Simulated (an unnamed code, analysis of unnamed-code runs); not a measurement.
# O_C-V_Si (−1) in a 64-atom cell of SiC (F-43m), part 2 of 3

How does the lattice of SiC (F-43m) respond to O_C-V_Si at charge −1, and which states lie at the filling edge? The model is a cell of 64 host atoms with 1 site emptied and 1 O put on a site of the host.

unnamed code; plane-wave PAW DFT, LDA; relaxation and single points of a defect supercell at fixed charge in a uniform background.

So far: Set-up; Relaxation, LDA.

## 2. Relaxation, LDA (continued)

Level of this step: plane-wave PAW DFT, LDA; relaxation of all atoms of a defect supercell at fixed charge in a uniform background (unnamed code).

Step by step:

```csv
step,energy less that of the first step (eV),largest force component (eV/Å)
1,0.0000,2.1583
2,-1.9672,1.1952
3,-2.6229,0.1776
4,-2.6126,0.2935
5,-2.6325,0.0276
6,-2.6327,0.0105
7,-2.6328,0.0029
```

Relaxation step 4 was tried and not accepted.

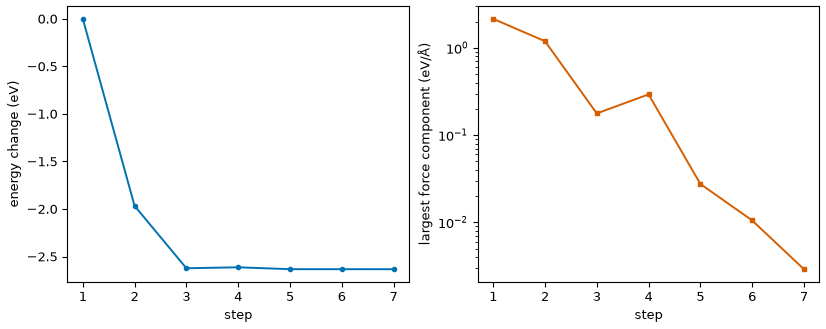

Energy and largest force along the relaxation.

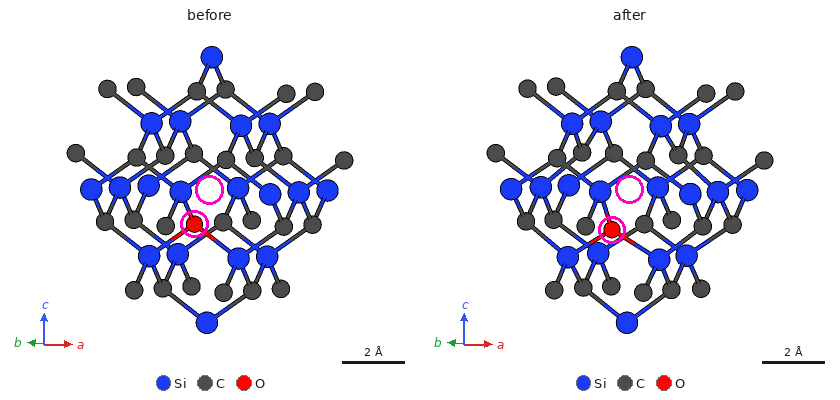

Before and after: the atoms that start within 5 Å of the centre. O8, which moves most, is ringed if it is among them. A ring with no atom in it marks the empty centre.

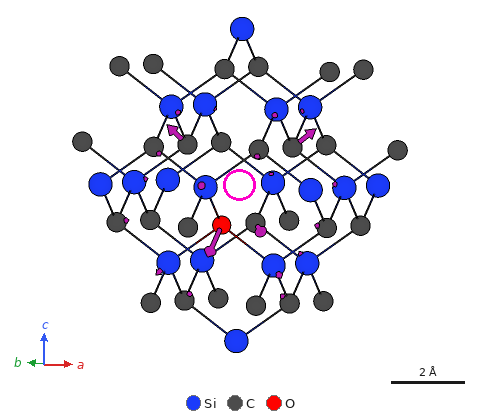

Displacements in the relaxation from the typed sites near the centre, exaggerated, the mean shift taken out; the longest in the cell stands for 0.31 Å. A ring marks the centre wherever it is empty.

The atoms that moved most (Å, from the sites as typed, ahead of the random displacement, the mean shift of all atoms taken out):

```csv
atom,dx,dy,dz,length
O8,-0.179,-0.179,0.179,0.309
C53,0.096,-0.068,-0.096,0.152
C31,-0.068,0.096,-0.096,0.152
C46,0.096,0.096,0.068,0.152
Si34,0.008,-0.038,0.038,0.055
Si12,-0.038,0.008,0.038,0.055
Si19,-0.038,-0.038,-0.008,0.055
C21,0.025,0.007,0.025,0.036
```

The largest force component ends at 0.0029 eV/Å, within the tolerance of 0.01 eV/Å. The energy fell by 2.63 eV, counted from the randomly displaced start.

Neighbours of the ideal centre at the end:

```csv
atom,distance (Å)
C31,2.019
C46,2.025
C53,2.027
O8,2.187
Si27,3.025
Si28,3.027
Si42,3.029
Si50,3.032
Si44,3.034
Si51,3.036
Si57,3.044
Si58,3.048
Si59,3.049
```

## 3. Single point

The relaxed structure is kept and the sampling changed to a 2×2×2 shifted mesh. This run also reports how far each state near the gap is spread, and the spin density at the nuclei.

The sampling is now a 2×2×2 shifted mesh.

qm1_M1.point/input.yaml reads:

```yaml
crystal:
  checkpoint: "../qm1_M1.relax_smeared.run"
  host: checkpoint
total_charge: -1
basis:
  ecutwfc: 420
  xc_grid: 2
hamiltonian:
  xc: lda
kpoints:
  mp_grid: { grid: [2, 2, 2], shift: [0.5, 0.5, 0.5] }
magnetization:
  spin_polarized: true
  initial_magnetization: 1
  spin_locking: { lock_magnetization: hard }
scf:
  occupations: { method: fermi_dirac, width: 0.01 }
  max_iter: 100
output:
  forces: true
  eigenvalues: true
  charged_corrections:
    epsilon: 7.01
    static_epsilon: 10.34
    defect_position: [0.5, 0.5, 0.5]
  eigenstates: { localisation: true }
  populations: true
  efg: {}
  band_densities: [{ bands: [v1, v1] }, { bands: [c1, c1] }]
  write_density: true
  write_potential: true
  volumetric_format: npy
  elf: true
checkpoint:
  write: "../qm1_M1.point.run"
  compress: false
  write_wavefunctions: false
  write_every: 100000
```

Launch:

```
dft run input.yaml --threads 4 --pin off --max-ram 8478MiB --backend cpu --events-out ev --progress --plain --runs-dir out
```

Numbers of over 12 decimals in the logs are rounded to 6 here.

Log:

```text
[...]
Warning: at least one further symmetry operation maps every atom of the structure, as the run holds it, onto an atom to within 2.88e-5 (fractional), and is not used: no operation is sought that the atoms, as the run holds them, miss by more than 2.00e-5, [...]
crystal.checkpoint: the structure is that of <dir>, a `relax` run, at its step 7: its result, under lda at a charge of -1 e; 63 atoms read, 3 with a starting moment; this run starts in the magnetic order that was found there; [...]
[...]
Crystal: 63 atoms, lattice volume = 649.000 Å³
Basis set: ecut = 420 eV, 12797 PW (Γ), exchange–correlation on 120×120×120 points (8 copies of the dense FFT grid, shifted against one another)
Bands: 191, of which v1, the nominal top of the filled ones, is band 128 counted from 1 (127 counted from 0)
Symmetry: 1 space group operations
[...]
k-points: 4 of 8 (time reversal used)
[...]
Starting moments: Σ|m| = 1 μB on 3 of 63 sites
[...]
SCF iter   1: F=—  HF=-27026.356784 eV  |F-HF|=—  |Δ(HF+E_count)|=         —  Δρ=8.67e-2 (↑7.96e-2 ↓8.67e-2)  dr2=2.49e2  dr2_m=5.91e-1  M=1.000 μB ∫|m|=1.152 μB  β_m=0.30  ethr=3.10e-3  ⟨swp⟩=7.0  Hψ=6582  notcnv=0  defer=362
[...]
SCF iter  14: F=-26958.335570 eV  HF=-26958.335570 eV  |F-HF|=2.25e-9  |Δ(HF+E_count)|=   1.73e-9  Δρ=3.81e-7 (↑2.78e-7 ↓3.81e-7)  dr2=3.61e-9  dr2_m=8.56e-11  M=1.000 μB ∫|m|=1.067 μB  ethr=1.05e-11  ⟨swp⟩=7.0  Hψ=7441  notcnv=0
SCF 1 converged in 14 iterations: F = -26958.335570 eV  dr2 = 3.61e-9
[...]
SCF converged after 14 iterations
Stability checked in part: among states of this total moment the steps that led to this state did not find it unstable. No probe was made; neither looks for a lower state of another moment (fixed_total_moment; see scf.lower_state_search)
Magnetization: 1.0000 μB (128.0000 up, 127.0000 down)
Absolute magnetization: 1.0685 μB (∫|ρ↑−ρ↓|, with the PAW one-centre terms)
[...]
Per-site moments (μB) at R_I (Å): [(2.5712257659122344e-5, 0.773684), (-0.000255362, 0.769815), (-0.000255359, 0.769840), [... 60 left out ...]
Free energy (F): -26958.335570 eV
[...]
Internal energy: -26958.330600 eV  (E = F + TS)
E sigma→0 (E₀):  -26958.333085 eV
Entropy (-TS):   -0.004970 eV (-0.079 meV/atom)
Fermi energy:    10.722509 (↑ 10.790235, ↓ 10.722509) eV
[...]
--- Forces (eV/Å), atoms counted from 1 ---
  atom   1  Si    -0.21968844    -0.21961880     0.21974107
  atom   2  Si    -0.25046472     0.28668832    -0.28687292
  [... 5 atoms left out ...]
  atom   8  O      0.01602985     0.01464661    -0.01522848
  [... 18 atoms left out ...]
  atom  27  Si     0.54038914    -0.17452528    -0.51375445
  atom  28  Si     0.53992409     0.51321777     0.17450371
  [... 2 atoms left out ...]
  atom  31  C     -0.22512192    -0.15841428     0.15966885
  [... 10 atoms left out ...]
  atom  42  Si     0.51474982    -0.17375706    -0.54130709
  [... 1 atom left out ...]
  atom  44  Si    -0.17382050     0.51545899    -0.54148827
  [... 1 atom left out ...]
  atom  46  C     -0.15672175    -0.15885025     0.22296831
  [... 3 atoms left out ...]
  atom  50  Si     0.51467712     0.54083054     0.17281589
  atom  51  Si    -0.17249696     0.54087166    -0.51503578
  [... 1 atom left out ...]
  atom  53  C     -0.15617302    -0.21912914     0.15686262
  [... 10 atoms left out ...]
  max |Σ_I F_I| component: 2.18e-5 eV/Å
--- PAW observables at the nuclei: V_zz in 10²¹ V/m², potentials from the cell's mean, atoms counted from 1 ---
  [... 14 lines on atoms farther from the defect left out ...]
  atom   8  O  V_zz =   -11.456356   η = 0.0001   by run symmetry: allowed
            electrostatic potential = -622.813944 V   contact ρ = 2123.593322 e/Å³   contact ρ_s (e/Å³): all electrons -0.046320, valence -0.044636
  [... 36 lines on atoms farther from the defect left out ...]
  atom  27  Si V_zz =    -2.727881   η = 0.1259   by run symmetry: allowed
[...]
atom  28  Si V_zz =    -2.728084   η = 0.1258   by run symmetry: allowed
[...]
atom  31  C  V_zz =    +0.370814   η = 0.0282   by run symmetry: allowed
[...]
atom  42  Si V_zz =    -2.727929   η = 0.1249   by run symmetry: allowed
[...]
atom  44  Si V_zz =    -2.726693   η = 0.1247   by run symmetry: allowed
[...]
atom  46  C  V_zz =    +0.371624   η = 0.0244   by run symmetry: allowed
[...]
atom  50  Si V_zz =    -2.729758   η = 0.1239   by run symmetry: allowed
[...]
atom  51  Si V_zz =    -2.729642   η = 0.1240   by run symmetry: allowed
[...]
atom  53  C  V_zz =    +0.370108   η = 0.0209   by run symmetry: allowed
[...]
--- Charged-cell corrections in eV (Makov–Payne, q = -1.000 e, ε = 7.010 of the electrons, 10.340 with the ions) ---
[...]
E_corr1          = +0.336584  (monopole, q²α_M/2εL)
  F Makov-Payne    = n/a  (the rows are of the electrons' constant alone; dft place-levels tells what screens the charge)
[...]
--- Band table (eV; the first three rows and the last of 8) ---
[...]
[... further k-points left out ...]
--- Löwdin populations: 63 sites ---
  site symbol       q [e]    m [muB]
     0     Si      2.9671    -0.0001
     1     Si      2.9669    -0.0009
  [... 5 atoms left out ...]
     7      O      6.6595    -0.0004
  [... 18 atoms left out ...]
    26     Si      2.9640    -0.0049
    27     Si      2.9640    -0.0049
  [... 2 atoms left out ...]
    30      C      4.9432     0.2716
  [... 10 atoms left out ...]
    41     Si      2.9640    -0.0049
  [... 1 atom left out ...]
    43     Si      2.9641    -0.0049
  [... 1 atom left out ...]
    45      C      4.9432     0.2718
  [... 3 atoms left out ...]
    49     Si      2.9640    -0.0048
    50     Si      2.9640    -0.0049
  [... 1 atom left out ...]
    52      C      4.9433     0.2715
  [... 10 atoms left out ...]
  spilling = 0.010375 (of n_electrons = 255.000000)
--- Band densities, each state counted as filled ---
  window                                       electrons  max residual (eV)  cut levels
  bands: [v1, v1]                    1.000000 + 1.000000             5.5e-7           2
  bands: [c1, c1]                    1.000000 + 1.000000             3.7e-4           0
```

It took 2.2 min on 4 threads of Arm Neoverse V2, shared host; peak memory 2.7 GiB.

In the SCF lines HF is the Harris–Foulkes energy and dr2 the Hartree energy of the density residual, in eV; the loop may stop once dr2 is under the threshold and the program's other checks hold. Hψ counts applications of the Hamiltonian.

Under LDA at a 2×2×2 shifted mesh the largest force component on this structure is 0.68 eV/Å, so it isn't at rest in these settings.

From eigenstates.tsv, first k-point; energies on the run's zero. The participation number counts the atoms that a state is spread over, of 63; bands count from 0.

```csv
spin,band,energy (eV),occupation,participation,largest share on,share
down,120,8.376,1.00,36.8,C63,0.08
down,121,8.376,1.00,36.8,C63,0.08
down,122,8.606,1.00,41.9,C29,0.04
down,123,8.776,1.00,40.3,C40,0.05
down,124,8.776,1.00,40.3,C24,0.05
down,125,9.141,1.00,9.4,C31,0.18
down,126,10.771,0.01,5.6,C53,0.37
down,127,10.771,0.01,5.6,C46,0.36
down,128,11.159,0.00,48.5,Si12,0.05
down,129,11.514,0.00,58.7,Si4,0.03
down,130,11.514,0.00,58.7,Si10,0.03
up,122,8.576,1.00,42.4,C29,0.04
up,123,8.747,1.00,40.8,C40,0.05
up,124,8.747,1.00,40.8,C24,0.05
up,125,8.878,1.00,9.4,C31,0.18
up,126,10.437,1.00,5.5,C46,0.38
up,127,10.437,1.00,5.5,C53,0.35
up,128,11.137,0.00,48.0,Si12,0.05
up,129,11.503,0.00,58.5,Si4,0.03
up,130,11.503,0.00,58.5,Si2,0.03
up,131,12.488,0.00,49.0,O8,0.04
up,132,12.765,0.00,54.4,Si34,0.04
```

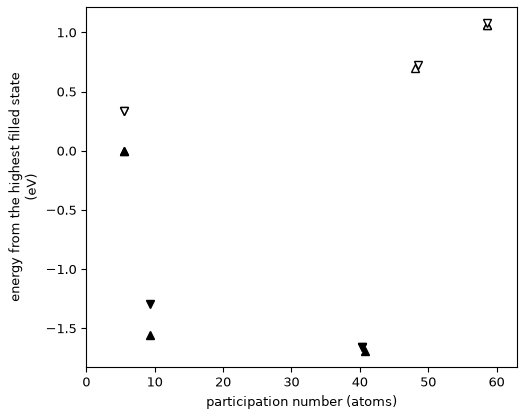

States next to the filling edge at the first k-point: energy against spread. Filled marks are occupied, open marks empty; triangles up and down are the spins.

Valence electrons by atom (Löwdin), nearest atoms first, with the excess over far atoms of the same element, which can also hold differences between inequivalent host sites (the log counts sites from 0):

```csv
atom,distance from the centre (Å),electrons,excess
C31,2.02,4.943,-0.033
C46,2.02,4.943,-0.033
C53,2.03,4.943,-0.033
O8,2.19,6.660,-
Si27,3.03,2.964,-0.007
Si28,3.03,2.964,-0.007
Si42,3.03,2.964,-0.007
Si50,3.03,2.964,-0.007
```

The largest moments in the atoms' spheres: C46 0.14, C31 0.14, C53 0.14, C47 0.01, C45 0.01, C30 0.01 μB.

Isotropic hyperfine couplings from the contact spin densities (Fermi contact term with core polarisation, no dipolar part), the largest:

```csv
atom,isotope,distance from the centre (Å),contact spin density (e/Å³),A (MHz)
C46,13C,2.02,0.251,41.7
C31,13C,2.02,0.250,41.7
C53,13C,2.03,0.250,41.7
Si58,29Si,3.05,-0.0784,10.3
Si57,29Si,3.04,-0.0783,10.3
Si59,29Si,3.05,-0.0783,10.3
Si42,29Si,3.03,-0.0720,9.5
Si44,29Si,3.03,-0.0720,9.5
Si27,29Si,3.03,-0.0719,9.5
Si28,29Si,3.03,-0.0719,9.5
```

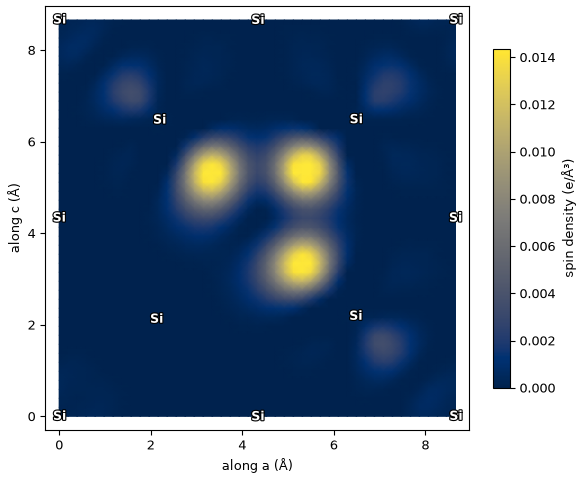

Spin density in the ac plane at fractional y = 0.500, through the centre, with atoms of Si within 0.45 Å of it.

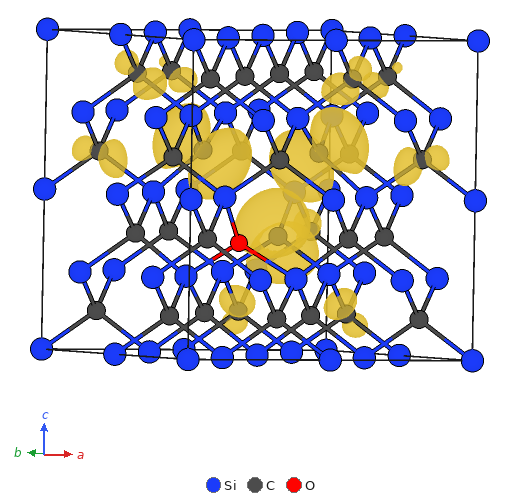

Surface of spin density = 0.009 e/Å³, which holds about 70 % of the integral of its size. Bonds to atoms that aren't drawn are left out.

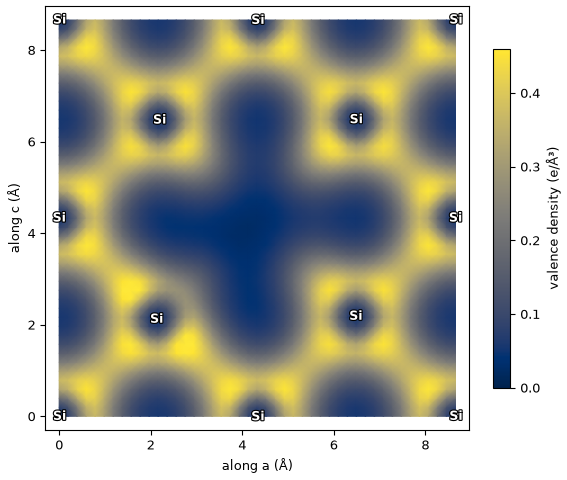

Valence density in the ac plane at fractional y = 0.500, through the centre, with atoms of Si within 0.45 Å of it. It is the smooth field of the valence electrons, not physical close to the nuclei.

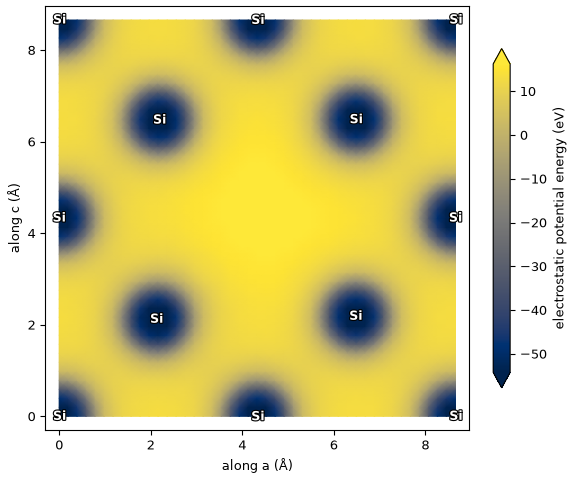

Electrostatic potential energy in the ac plane at fractional y = 0.500, through the centre, with atoms of Si within 0.45 Å of it. With pseudopotentials it is smooth inside the atoms' cores, unlike the true potential.

(Continued in part 3 of 3.)

[Logs are printed without paths, hosts, clocks, repeated set-up lines and the standing remarks that a program may print on its own settings, such as how far it seeks lower states.]

[Hosts, paths, dates, database ids (printed as entryN), source tags and the programs' standing remarks are cut or masked in the printed files.]

[A defect's name tells the site on which it was built; relaxed atoms can leave that site.]

[For some hosts the program warned that the k-mesh of the response run may be too coarse for force constants and the static dielectric constant; such warnings are not shown here.]
